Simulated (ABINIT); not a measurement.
Dielectric calculation, with input and output: Be2C (part 1 of 2)

System: Be2C (3 atoms in the cell).
Method: Kohn-Sham DFT of a periodic cell, PBE, PseudoDojo NC SR PBE v0.4.1 standard, no spin polarisation (ABINIT 10.8.3).

The structure derives from an entry of the Crystallography Open Database.

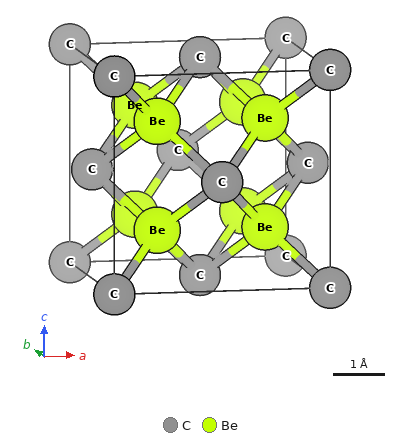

Figure 1. The structure (ball-and-stick view of the cell 4 times as large as that of the calculation, set on its symmetry axes, seen slightly off an axis). An atom can appear more than once, as a periodic image. Near neighbours in the periodic cell (some may lie outside the picture): C has 8 Be at 1.87 Å; Be has 4 C at 1.87 Å.

### Input
```
# Datasets
ndtset 3

# Pseudopotentials
pp_dirpath "./"
pseudos "C.upf, Be.upf"

# Structure
acell 3*1.0
rprim
     0.0000000000     4.0912570598     4.0912570598
     4.0912570598     0.0000000000     4.0912570598
     4.0912570598     4.0912570598     0.0000000000
ntypat 2
znucl 6 4
natom 3
typat 1 2 2
xred
            0.0            0.0            0.0
            3/4            3/4            3/4
            1/4            1/4            1/4

# Plane-wave basis
ecut 35.0

# k points
ngkpt 6 6 6
nshiftk 4
shiftk
     0.5000000000     0.5000000000     0.5000000000
     0.5000000000     0.0000000000     0.0000000000
     0.0000000000     0.5000000000     0.0000000000
     0.0000000000     0.0000000000     0.5000000000

# Exchange and correlation
ixc 11

# Bands and occupations
nband 6
occopt 1

# SCF cycle
nstep 80
diemac 6.0

# Output
prteig 0
prtebands 0
prtwf 0
prtden 0
prtpot 0

# Dataset 1: ground state
kptopt1 1
tolvrs1 1.0e-15
prtwf1 1

# Dataset 2: derivatives of the wave functions by k
iscf2 -3
rfelfd2 2
rfdir2 1 1 1
getwfk2 1
kptopt2 2
nqpt2 1
qpt2 0.0 0.0 0.0
tolwfr2 1.0e-18
prtwf2 1

# Dataset 3: response at q = 0 to electric field
rfelfd3 3
rfdir3 1 1 1
getwfk3 1
getddk3 2
kptopt3 2
nqpt3 1
qpt3 0.0 0.0 0.0
tolvrs3 1.0e-8
```

### File mrgddb.in
```
merged_DDB
Be2C
2
runo_DS1_DDB
runo_DS3_DDB
```

### File anaddb.abi
```
ddb_filepath "merged_DDB"
output_file "anaddb.abo"
outdata_prefix "ana"
asr 1
chneut 1
dipdip 1
dieflag 2
enunit 0
```

Hardware: 4 threads of Arm Neoverse V1, 24 GiB of memory available, shared host.

Run as:
```bash
mpirun --bind-to none -np 4 abinit run.abi > log 2>&1
mrgddb < mrgddb.in > mrgddb.log 2>&1
anaddb anaddb.abi > anaddb.log 2>&1
```

### The program's output
```
.Version 10.8.3 of ABINIT
 DATASET    1 : space group Fm -3 m (#225); Bravais cF (face-center cubic)
================================================================================
 Values of the parameters that define the memory need for DATASET  1.
     intxc =       0    ionmov =       0      iscf =       7    lmnmax =       4
     lnmax =       4     mgfft =      32  mpssoang =       2    mqgrid =    3001
     natom =       3  nloc_mem =       1    nspden =       1   nspinor =       1
    nsppol =       1      nsym =      48    n1xccc =    2501    ntypat =       2
    occopt =       1   xclevel =       2
       mpw =        1375          nfft =       32768          nkpt =          28
================================================================================
================================================================================

 DATASET    2 : space group Fm -3 m (#225); Bravais cF (face-center cubic)
================================================================================
 Values of the parameters that define the memory need for DATASET  2 (RF).
     intxc =       0      iscf =      -3    lmnmax =       4     lnmax =       4
     mgfft =      32  mpssoang =       2    mqgrid =    3001     natom =       3
  nloc_mem =       1    nspden =       1   nspinor =       1    nsppol =       1
      nsym =      48    n1xccc =    2501    ntypat =       2    occopt =       1
   xclevel =       2
      nfft =       32768          nkpt =         432
================================================================================
================================================================================

 DATASET    3 : space group Fm -3 m (#225); Bravais cF (face-center cubic)
================================================================================
 Values of the parameters that define the memory need for DATASET  3 (RF).
     intxc =       0      iscf =       7    lmnmax =       4     lnmax =       4
     mgfft =      32  mpssoang =       2    mqgrid =    3001     natom =       3
  nloc_mem =       1    nspden =       1   nspinor =       1    nsppol =       1
      nsym =      48    n1xccc =    2501    ntypat =       2    occopt =       1
   xclevel =       2
      nfft =       32768          nkpt =         432
================================================================================
================================================================================

--------------------------------------------------------------------------------
------------- Echo of variables that govern the present computation ------------
--------------------------------------------------------------------------------
 -outvars: echo values of preprocessed input variables --------
            acell      1.0000000000E+00  1.0000000000E+00  1.0000000000E+00 Bohr
              amu      1.20110000E+01  9.01218200E+00
           diemac      6.00000000E+00
             ecut      3.50000000E+01 Hartree
           getddk1          0
           getddk2          0
           getddk3          2
           getwfk1          0
           getwfk2          1
           getwfk3          1
             iscf1          7
             iscf2         -3
             iscf3          7
              ixc          11
           jdtset        1    2    3
                       outvar_i_n : Printing only first  50 k-points.
           kptopt1          1
           kptopt2          2
           kptopt3          2
         kptrlatt        6   -6    6     -6    6    6     -6   -6    6
          kptrlen      4.90950847E+01
            natom           3
            nband1          6
            nband2          6
            nband3          6
           ndtset           3
            ngfft          32      32      32
             nkpt1         28
             nkpt2        432
             nkpt3        432
             nqpt1          0
             nqpt2          1
             nqpt3          1
            nstep          80
             nsym          48
           ntypat           2
        optdriver1          0
        optdriver2          1
        optdriver3          1
           prtden           0
        prtebands           0
           prteig           0
            prtwf1          1
            prtwf2          1
            prtwf3          0
           rfelfd1          0
           rfelfd2          2
           rfelfd3          3
            rprim      0.0000000000E+00  4.0912570598E+00  4.0912570598E+00
                       4.0912570598E+00  0.0000000000E+00  4.0912570598E+00
                       4.0912570598E+00  4.0912570598E+00  0.0000000000E+00
           shiftk      5.00000000E-01  5.00000000E-01  5.00000000E-01
          spgroup         225
           tolvrs1     1.00000000E-15
           tolvrs2     0.00000000E+00
           tolvrs3     1.00000000E-08
           tolwfr1     0.00000000E+00
           tolwfr2     1.00000000E-18
           tolwfr3     0.00000000E+00
            typat      1  2  2
                       outvars : Printing only first  50 k-points.
           xangst      0.0000000000E+00  0.0000000000E+00  0.0000000000E+00
                       3.2474999978E+00  3.2474999978E+00  3.2474999978E+00
                       1.0824999993E+00  1.0824999993E+00  1.0824999993E+00
            xcart      0.0000000000E+00  0.0000000000E+00  0.0000000000E+00
                       6.1368855897E+00  6.1368855897E+00  6.1368855897E+00
                       2.0456285299E+00  2.0456285299E+00  2.0456285299E+00
             xred      0.0000000000E+00  0.0000000000E+00  0.0000000000E+00
                       7.5000000000E-01  7.5000000000E-01  7.5000000000E-01
                       2.5000000000E-01  2.5000000000E-01  2.5000000000E-01
            znucl        6.00000    4.00000

================================================================================

 chkinp: Checking input parameters for consistency, jdtset=   1.

 chkinp: Checking input parameters for consistency, jdtset=   2.

 chkinp: Checking input parameters for consistency, jdtset=   3.

================================================================================
== DATASET  1 ==================================================================

--- !DatasetInfo
iteration_state: {dtset: 1, }
dimensions: {natom: 3, nkpt: 28, mband: 6, nsppol: 1, nspinor: 1, nspden: 1, mpw: 1375, }
cutoff_energies: {ecut:  35.0, pawecutdg:  -1.0, }
electrons: {nelect:   1.20000000E+01, charge:   0.00000000E+00, occopt:   1.00000000E+00, tsmear:   1.00000000E-02, }
meta: {optdriver: 0, ionmov: 0, optcell: 0, iscf: 7, paral_kgb: 0, }
...

 Exchange-correlation functional for the present dataset will be:
  GGA: Perdew-Burke-Ernzerhof functional - ixc=11
  J.P.Perdew, K.Burke, M.Ernzerhof, PRL 77, 3865 (1996)

 Real(R)+Recip(G) space primitive vectors, cartesian coordinates (Bohr,Bohr^-1):
 R(1)=  0.0000000  4.0912571  4.0912571  G(1)= -0.1222118  0.1222118  0.1222118
 R(2)=  4.0912571  0.0000000  4.0912571  G(2)=  0.1222118 -0.1222118  0.1222118
 R(3)=  4.0912571  4.0912571  0.0000000  G(3)=  0.1222118  0.1222118 -0.1222118
 Unit cell volume ucvol=  1.3696207E+02 bohr^3
 Angles (23,13,12)=  6.00000000E+01  6.00000000E+01  6.00000000E+01 degrees

 getcut: wavevector=  0.0000  0.0000  0.0000  ngfft=  32  32  32
         ecut(hartree)=     35.000   => boxcut(ratio)=   2.07673

--- Pseudopotential description ------------------------------------------------
- pspini: atom type   1  psp file is ./C.upf
   6.00000   4.00000  171031                  znucl, zion, pspdat
12 -101130 1 -1 1248                          pspcod,pspxc,lmax,lloc,mmax
     nproj     2     2

- pspini: atom type   2  psp file is ./Be.upf
   4.00000   4.00000  171031                  znucl, zion, pspdat
12 -101130 1 -1 1358                          pspcod,pspxc,lmax,lloc,mmax
     nproj     2     2

   1.26108258E+02                                ecore*ucvol(ha*bohr**3)
--------------------------------------------------------------------------------

================================================================================

--- !BeginCycle
iteration_state: {dtset: 1, }
solver: {iscf: 7, nstep: 80, nline: 4, wfoptalg: 0, }
tolerances: {tolvrs: 1.00E-15, }
...

     iter   Etot(hartree)      deltaE(h)  residm     vres2
 ETOT  1  -33.885944517711    -3.389E+01 2.056E-01 1.015E+02
 ETOT  2  -33.954299795015    -6.836E-02 2.265E-05 1.113E+01
 ETOT  3  -33.956779847010    -2.480E-03 4.132E-05 1.658E+00
 ETOT  4  -33.957144151763    -3.643E-04 4.164E-06 1.079E-01
 ETOT  5  -33.957171313773    -2.716E-05 1.406E-07 3.543E-05
 ETOT  6  -33.957171320420    -6.647E-09 2.917E-09 1.469E-05
 ETOT  7  -33.957171323931    -3.511E-09 1.854E-11 2.045E-09
 ETOT  8  -33.957171323932    -1.151E-12 1.193E-13 4.143E-10
 ETOT  9  -33.957171323933    -7.105E-14 3.704E-15 6.269E-12
 ETOT 10  -33.957171323932     5.045E-13 1.222E-17 2.724E-16

 At SCF step   10       vres2   =  2.72E-16 < tolvrs=  1.00E-15 =>converged.

 Cartesian components of stress tensor (hartree/bohr^3)
  sigma(1 1)=  1.44720032E-04  sigma(3 2)=  0.00000000E+00
  sigma(2 2)=  1.44720032E-04  sigma(3 1)=  0.00000000E+00
  sigma(3 3)=  1.44720032E-04  sigma(2 1)=  0.00000000E+00

--- !ResultsGS
iteration_state: {dtset: 1, }
comment   : Summary of ground state results
lattice_vectors:
- [  0.0000000,   4.0912571,   4.0912571, ]
- [  4.0912571,   0.0000000,   4.0912571, ]
- [  4.0912571,   4.0912571,   0.0000000, ]
lattice_lengths: [   5.78591,    5.78591,    5.78591, ]
lattice_angles: [ 60.000,  60.000,  60.000, ] # degrees, (23, 13, 12)
lattice_volume:   1.3696207E+02
convergence: {deltae:  5.045E-13, res2:  2.724E-16, residm:  1.222E-17, diffor: null, }
etotal    :  -3.39571713E+01
entropy   :   0.00000000E+00
fermie    :   2.86491657E-01
cartesian_stress_tensor: # hartree/bohr^3
- [  1.44720032E-04,   0.00000000E+00,   0.00000000E+00, ]
- [  0.00000000E+00,   1.44720032E-04,   0.00000000E+00, ]
- [  0.00000000E+00,   0.00000000E+00,   1.44720032E-04, ]
pressure_GPa:  -4.2578E+00
xred      :
- [  0.0000E+00,   0.0000E+00,   0.0000E+00,  C]
- [  7.5000E-01,   7.5000E-01,   7.5000E-01, Be]
- [  2.5000E-01,   2.5000E-01,   2.5000E-01, Be]
cartesian_forces: # hartree/bohr
- [ -0.00000000E+00,  -0.00000000E+00,  -0.00000000E+00, ]
- [ -0.00000000E+00,  -0.00000000E+00,  -0.00000000E+00, ]
- [ -0.00000000E+00,  -0.00000000E+00,  -0.00000000E+00, ]
force_length_stats: {min:   0.00000000E+00, max:   0.00000000E+00, mean:   0.00000000E+00, }
...

 Integrated electronic density in atomic spheres:
 ------------------------------------------------
 Atom  Sphere_radius  Integrated_density
    1        2.00000          4.16628390
    2        2.00000          3.47922196
    3        2.00000          3.47922196
================================================================================

 ----iterations are completed or convergence reached----

 Mean square residual over all n,k,spin=   27.444E-19; max=  12.223E-18
 reduced coordinates (array xred) for    3 atoms
       0.000000000000      0.000000000000      0.000000000000
       0.750000000000      0.750000000000      0.750000000000
       0.250000000000      0.250000000000      0.250000000000
 rms dE/dt=  0.0000E+00; max dE/dt=  0.0000E+00; dE/dt below (all hartree)
    1       0.000000000000      0.000000000000      0.000000000000
    2       0.000000000000      0.000000000000      0.000000000000
    3       0.000000000000      0.000000000000      0.000000000000

 cartesian coordinates (angstrom) at end:
    1      0.00000000000000     0.00000000000000     0.00000000000000
    2      3.24749999778512     3.24749999778512     3.24749999778512
    3      1.08249999926171     1.08249999926171     1.08249999926171

 cartesian forces (hartree/bohr) at end:
    1     -0.00000000000000    -0.00000000000000    -0.00000000000000
    2     -0.00000000000000    -0.00000000000000    -0.00000000000000
    3     -0.00000000000000    -0.00000000000000    -0.00000000000000
 frms,max,avg= 0.0000000E+00 0.0000000E+00   0.000E+00  0.000E+00  0.000E+00 h/b

 cartesian forces (eV/Angstrom) at end:
    1     -0.00000000000000    -0.00000000000000    -0.00000000000000
    2     -0.00000000000000    -0.00000000000000    -0.00000000000000
    3     -0.00000000000000    -0.00000000000000    -0.00000000000000
 frms,max,avg= 0.0000000E+00 0.0000000E+00   0.000E+00  0.000E+00  0.000E+00 e/A
 length scales=  1.000000000000  1.000000000000  1.000000000000 bohr
              =  0.529177210544  0.529177210544  0.529177210544 angstroms
 Fermi (or HOMO) energy (hartree) =   0.28649   Average Vxc (hartree)=  -0.43703
 Eigenvalues (hartree) for nkpt=  28  k points:
 kpt#   1, nband=  6, wtk=  0.02778, kpt= -0.0833 -0.1667  0.0000 (reduced coord)
  -3.36695   -3.36576   -0.24267    0.21261    0.24766    0.27173
 prteigrs : prtvol=0 or 1, do not print more k-points.

--- !EnergyTerms
iteration_state     : {dtset: 1, }
comment             : Components of total free energy in Hartree
kinetic             :  2.17175490667402E+01
hartree             :  4.81332005673072E+00
xc                  : -7.11112022822083E+00
Ewald energy        : -1.87148307645906E+01
psp_core            :  9.20753183469773E-01
local_psp           : -1.75543484163051E+01
non_local_psp       : -1.80284942217562E+01
total_energy        : -3.39571713239320E+01
total_energy_eV     : -9.24021704716464E+02
band_energy         : -1.29985802232924E+01
...

 Cartesian components of stress tensor (hartree/bohr^3)
  sigma(1 1)=  1.44720032E-04  sigma(3 2)=  0.00000000E+00
  sigma(2 2)=  1.44720032E-04  sigma(3 1)=  0.00000000E+00
  sigma(3 3)=  1.44720032E-04  sigma(2 1)=  0.00000000E+00

-Cartesian components of stress tensor (GPa)         [Pressure= -4.2578E+00 GPa]
- sigma(1 1)=  4.25781034E+00  sigma(3 2)=  0.00000000E+00
- sigma(2 2)=  4.25781034E+00  sigma(3 1)=  0.00000000E+00
- sigma(3 3)=  4.25781034E+00  sigma(2 1)=  0.00000000E+00

================================================================================
== DATASET  2 ==================================================================

--- !DatasetInfo
iteration_state: {dtset: 2, }
dimensions: {natom: 3, nkpt: 432, mband: 6, nsppol: 1, nspinor: 1, nspden: 1, mpw: 1375, }
cutoff_energies: {ecut:  35.0, pawecutdg:  -1.0, }
electrons: {nelect:   1.20000000E+01, charge:   0.00000000E+00, occopt:   1.00000000E+00, tsmear:   1.00000000E-02, }
meta: {optdriver: 1, rfelfd: 2, }
...

 mkfilename : getwfk/=0, take file _WFK from output of DATASET   1.

 Exchange-correlation functional for the present dataset will be:
  GGA: Perdew-Burke-Ernzerhof functional - ixc=11
  J.P.Perdew, K.Burke, M.Ernzerhof, PRL 77, 3865 (1996)
```

Timing: the ABINIT run behind this (3 atoms in its input) took 72 s of wall time on 4 MPI ranks of Arm Neoverse V1. The machine was shared with other jobs, which can slow a run.
